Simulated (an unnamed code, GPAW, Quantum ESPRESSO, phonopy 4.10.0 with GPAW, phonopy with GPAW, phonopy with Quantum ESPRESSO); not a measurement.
# Li: vibrational entropy S against temperature, fitted and tested on a withheld row

System: Li, 2 Li in the cell, space group P6_3/mmc. Cell as run: a = 2.991, b = 2.991, c = 4.897 Å, angles 90.0, 90.0, 120.0°, 2 atoms.

Method: DFT LDA, scalar-relativistic, numerical atomic orbitals (sz(dzp)), GPAW PAW setups (phonopy 4.10.0 with GPAW 26.7.0). Settings shared by all rows: grid guard on, sz(dzp) basis, grid spacing 0.14 Å, smearing width 0.1 eV, 5×5×4 k-mesh, 3×3×2 supercell, displacement 0.03 Å, n displaced cells 1. These are harmonic frequencies at zero temperature: anharmonic shifts and linewidths and thermal expansion are left out. The q mesh stands for a supercell only 9.0 Å across, so branches between the solved wavevectors are rough.

Harmonic thermodynamic functions per atom, summed by phonopy over a mesh off the zone centre; melting is ignored.

Results; the value marked ? is withheld:

```csv
temperature (K),vibrational entropy S (J/mol-atom/K)
0,0.00
50,0.78
100,4.43
200,14.00
300,22.08
400,28.46
500,?
600,37.99
700,41.70
800,44.95
900,47.83
1000,50.42
```

Q: What vibrational entropy S should the row at temperature = 500 K hold? Fit a suitable law to the other rows.

**Law.** At high temperature the harmonic entropy is S = 3R [ln(T/θ₀) + 1] + b/T², with kθ₀ the geometric mean of ħω, so S − 3R ln T is a straight line in 1/T² (3R = 24.943 J/(mol K), T in K). Only rows from 300 K up are used. In symbols, S − 3R ln T = c0 + c1 (10⁴/T²), with vibrational entropy S in J/mol-atom/K.

**Fit.** Least squares on 7 rows: the means are 0.0371096 for 10⁴/T² and -121.424 for S − 3R ln T; the sums about the means are Sxx = 0.00829651 and Sxy = 0.139021. So c1 = Sxy/Sxx = 16.7565 and c0 = -121.424 − c1 × 0.0371096 = -122.046.

```csv
temperature (K),10⁴/T²,S − 3R ln T,computed,fit,computed − fit
300,0.11111,-120.1917,22.08,22.088,-0.008
400,0.0625,-120.9875,28.46,28.449,0.011
600,0.027778,-121.5712,37.99,37.981,0.009
700,0.020408,-121.7062,41.70,41.702,-0.002
800,0.015625,-121.7869,44.95,44.953,-0.003
900,0.012346,-121.8449,47.83,47.836,-0.006
1000,0.01,-121.8829,50.42,50.424,-0.004
```

The intercept is 3R (1 − ln θ₀), so θ₀ = exp(1 − c0/3R) = 362 K, or 252 cm⁻¹.

**Prediction.** At temperature = 500 K, 10⁴/T² = 0.04, the fit gives S − 3R ln T = -121.3757, so the law predicts 33.638 J/mol-atom/K. The computed value is 33.65 J/mol-atom/K, 0.012 above the prediction (under 0.1 % of it). The row lies between fitted rows, so this is an interpolation.

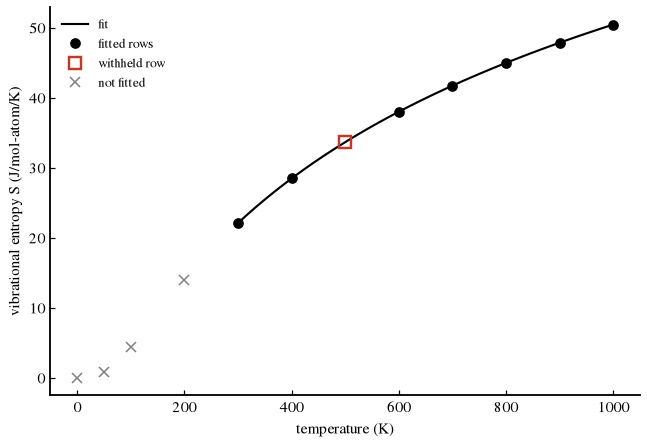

The rows, the fitted law and the withheld row.

Measured cost: 3.5 min on 4 MPI ranks of Arm Neoverse V1, shared host (GPAW, forces on displaced supercells, LDA, Li, 2 atoms in the unit cell, k-mesh 5×5×4, basis sz(dzp), supercell 3×3×2).

[Host names and launcher messages were left out of these logs when they were recorded.]

[Logs are printed without paths, hosts, clocks, repeated set-up lines and the standing remarks that a program may print on its own settings, such as how far it seeks lower states.]

[Hosts, paths, dates, database ids (printed as entryN), source tags and the programs' standing remarks are cut or masked in the printed files.]

[This study's Quantum ESPRESSO runs used version 7.5.]
